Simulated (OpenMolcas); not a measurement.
**Ti²⁺: multiconfigurational calculation**

- system: Ti²⁺, among 6 point charges of −1 e at 1.88 Å, octahedron (Oh), whose field is part of the energies.
- method: state-averaged SS-CASPT2, IPEA shift 0.25, imaginary shift 0.1 hartree, closed shells 3s 3p correlated, active space 2 electrons in the shell 3d, basis ANO-RCC-VDZP, DKH2 scalar Hamiltonian, spin-orbit coupling by RASSI with atomic mean-field integrals (OpenMolcas)

## Input
```
&GATEWAY
Coord
1

Ti 0.0 0.0 0.0
Basis=ANO-RCC-VDZP
Group=XYZ
NoMove
AngMom=0.0 0.0 0.0
AMFI
XField
3 Angstrom 0
1.880000 0.000000 0.000000 -1.000000
0.000000 1.880000 0.000000 -1.000000
0.000000 0.000000 1.880000 -1.000000
&SEWARD
&RASSCF
FileOrb=start.orb
Symmetry=1
Spin=3
nActEl=2 0 0
Inactive=3 6
Ras2=5 0
CIRoot=10 10 1
SDav=10
CIMx=300
Iter=120 100
PrWF=0.3
OrbListing=Nothing
MaxOrb=0
>>> COPY $Project.JobIph JOB001
&RASSCF
FileOrb=start.orb
Symmetry=1
Spin=1
nActEl=2 0 0
Inactive=3 6
Ras2=5 0
CIRoot=15 15 1
SDav=15
CIMx=300
Iter=120 100
PrWF=0.3
OrbListing=Nothing
MaxOrb=0
>>> COPY $Project.JobIph JOB002
&RASSI
NrOfJobIphs=2 10 15
1 2 3 4 5 6 7 8 9 10
1 2 3 4 5 6 7 8 9 10 11 12 13 14 15
IphNames
JOB001
JOB002
EJob
SpinOrbit
DIPRint=1.0
SOCoupling=1000.0
Subsets=2
Property=9
'ANGMOM' 1 'ANGMOM' 2 'ANGMOM' 3 'MLTPL  1' 1 'MLTPL  1' 2 'MLTPL  1' 3
'AMFI' 1 'AMFI' 2 'AMFI' 3
SOProperty=3
'ANGMOM' 1 'ANGMOM' 2 'ANGMOM' 3
>>> COPY JOB001 $Project.JobIph
&CASPT2
Multistate=10 1 2 3 4 5 6 7 8 9 10
NoMult
Frozen=2 3
IPEA=0.25
Imaginary=0.1
MaxIter=60
WThr=0.0 0.3 0.05
PrWF=0.5
NoMix
>>> COPY JOB002 $Project.JobIph
&CASPT2
Multistate=15 1 2 3 4 5 6 7 8 9 10 11 12 13 14 15
NoMult
Frozen=2 3
IPEA=0.25
Imaginary=0.1
MaxIter=60
WThr=0.0 0.3 0.05
PrWF=0.5
NoMix
```

The file start.orb holds starting orbitals from an earlier step. A driver script formed the levels outside the program, from RASSI's spin-orbit matrix and the CASPT2 energies (for multi-state variants, the effective Hamiltonian), averaged over the components of each term or state. The log and the time are those of the CASPT2 step.

Run as:
```bash
OMP_NUM_THREADS=1 MOLCAS_MEM=1689 MOLCAS_PROJECT=a pymolcas a.inp > a.log  # once for each step of the input, in one work folder
```

## Log (extracts)
```
--- CASPT2 ---
Orbital specifications:
      -----------------------

      Symmetry species                           1   2
                                                ag  au
      Frozen orbitals                            2   3
      Inactive orbitals                          1   3
      Active orbitals                            5   0
      Secondary orbitals                         7  13
      Deleted orbitals                           0   0
      Number of basis functions                 15  19
Type of calculation                        SS-CASPT2
      Fock operator                              state-specific
      IPEA shift                                 0.25
      Real shift                                 0.00
      Imaginary shift                            0.10
      The input orbitals will be transformed to quasi-canonical
Reference energy:        -855.4708496725
      E2 (Non-variational):      -0.2356780761
      Shift correction:          -0.0001429946
      E2 (Variational):          -0.2358210707
      Total energy:            -855.7066707433
      Residual norm:              0.0000007797
      Reference weight:           0.95186
      Contributions to the CASPT2 correlation energy
      Active & Virtual Only:         -0.0070804802
      One Inactive Excited:          -0.0763205664
      Two Inactive Excited:          -0.1522770295
Reference energy:        -855.4708496725
      E2 (Non-variational):      -0.2356798680
      Shift correction:          -0.0001431291
      E2 (Variational):          -0.2358229972
      Total energy:            -855.7066726697
      Residual norm:              0.0000007820
      Reference weight:           0.95185
      Contributions to the CASPT2 correlation energy
      Active & Virtual Only:         -0.0070824194
      One Inactive Excited:          -0.0763204317
      Two Inactive Excited:          -0.1522770169
::    CASPT2 Root  1     Total energy:   -855.70667074
::    CASPT2 Root  2     Total energy:   -855.70667267
::    CASPT2 Root  3     Total energy:   -855.70756780
::    CASPT2 Root  4     Total energy:   -855.67114160
::    CASPT2 Root  5     Total energy:   -855.67319203
::    CASPT2 Root  6     Total energy:   -855.67319515
::    CASPT2 Root  7     Total energy:   -855.62962357
::    CASPT2 Root  8     Total energy:   -855.62977462
::    CASPT2 Root  9     Total energy:   -855.63119741
::    CASPT2 Root 10     Total energy:   -855.63119491
--- CASPT2 ---
Orbital specifications:
      -----------------------

      Symmetry species                           1   2
                                                ag  au
      Frozen orbitals                            2   3
      Inactive orbitals                          1   3
      Active orbitals                            5   0
      Secondary orbitals                         7  13
      Deleted orbitals                           0   0
      Number of basis functions                 15  19
Type of calculation                        SS-CASPT2
      Fock operator                              state-specific
      IPEA shift                                 0.25
      Real shift                                 0.00
      Imaginary shift                            0.10
      The input orbitals will be transformed to quasi-canonical
Reference energy:        -855.4194146123
      E2 (Non-variational):      -0.2463619213
      Shift correction:          -0.0002050355
      E2 (Variational):          -0.2465669568
      Total energy:            -855.6659815691
      Residual norm:              0.0000006799
      Reference weight:           0.94503
      Contributions to the CASPT2 correlation energy
      Active & Virtual Only:         -0.0134471333
      One Inactive Excited:          -0.0764287817
      Two Inactive Excited:          -0.1564860063
Reference energy:        -855.4194146123
      E2 (Non-variational):      -0.2464042412
      Shift correction:          -0.0002097606
      E2 (Variational):          -0.2466140018
      Total energy:            -855.6660286141
      Residual norm:              0.0000007125
      Reference weight:           0.94499
      Contributions to the CASPT2 correlation energy
      Active & Virtual Only:         -0.0134716273
      One Inactive Excited:          -0.0764450153
      Two Inactive Excited:          -0.1564875986
::    CASPT2 Root  1     Total energy:   -855.66598157
::    CASPT2 Root  2     Total energy:   -855.66602861
::    CASPT2 Root  3     Total energy:   -855.66640833
::    CASPT2 Root  4     Total energy:   -855.66251400
::    CASPT2 Root  5     Total energy:   -855.66251160
::    CASPT2 Root  6     Total energy:   -855.61952075
::    CASPT2 Root  7     Total energy:   -855.61943511
::    CASPT2 Root  8     Total energy:   -855.61933551
::    CASPT2 Root  9     Total energy:   -855.62534065
::    CASPT2 Root 10     Total energy:   -855.60648639
::    CASPT2 Root 11     Total energy:   -855.60648981
::    CASPT2 Root 12     Total energy:   -855.60645268
::    CASPT2 Root 13     Total energy:   -855.57525156
::    CASPT2 Root 14     Total energy:   -855.57521055
::    CASPT2 Root 15     Total energy:   -855.51637968
```

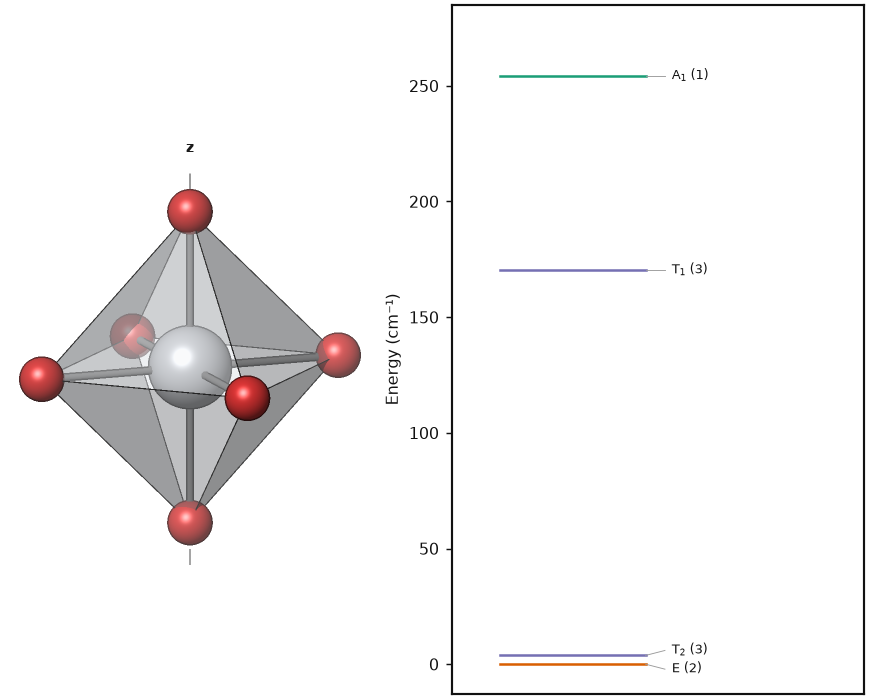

Figure 1. Ti²⁺ (3d²) among 6 point charges of −1 e at 1.88 Å, arranged as: octahedron (Oh), with its levels. Labels give the representation in O, Td, D4 or D3 as the site allows (double group for half-integer spin) where it could be assigned and, in brackets, the degeneracy; spin-free states, where drawn, share the zero of the spin-orbit levels. The ground level is E, doubly degenerate, 100 % from states of spin multiplicity 3. Its principal g values are all close to zero. The next level lies at 3.8 cm⁻¹ (T₂).

## Key numbers

- outcome: converged; degenerate states are split by up to 451 cm⁻¹
- energy of the lowest spin-free term: −855.70697 hartree
- energy of the lowest spin-orbit level: −855.70738 hartree
- CASPT2 correlation energy: −0.2361 hartree
- largest spread among components of a term: 450.7 cm⁻¹
- lowest reference weight: 0.924
- hardware: 1 thread of Arm Neoverse V1, 24 GiB of memory available, shared host
- wall time: 2 s

## Remarks

The components of ³T2, which symmetry makes degenerate, are split by 451 cm⁻¹ in CASPT2, and those of 3 more by over 50 cm⁻¹. This is an artefact; the levels of such states rest on averages and are uncertain by about as much. Caveats: point charges lack covalency, field too small at true ligand charges.
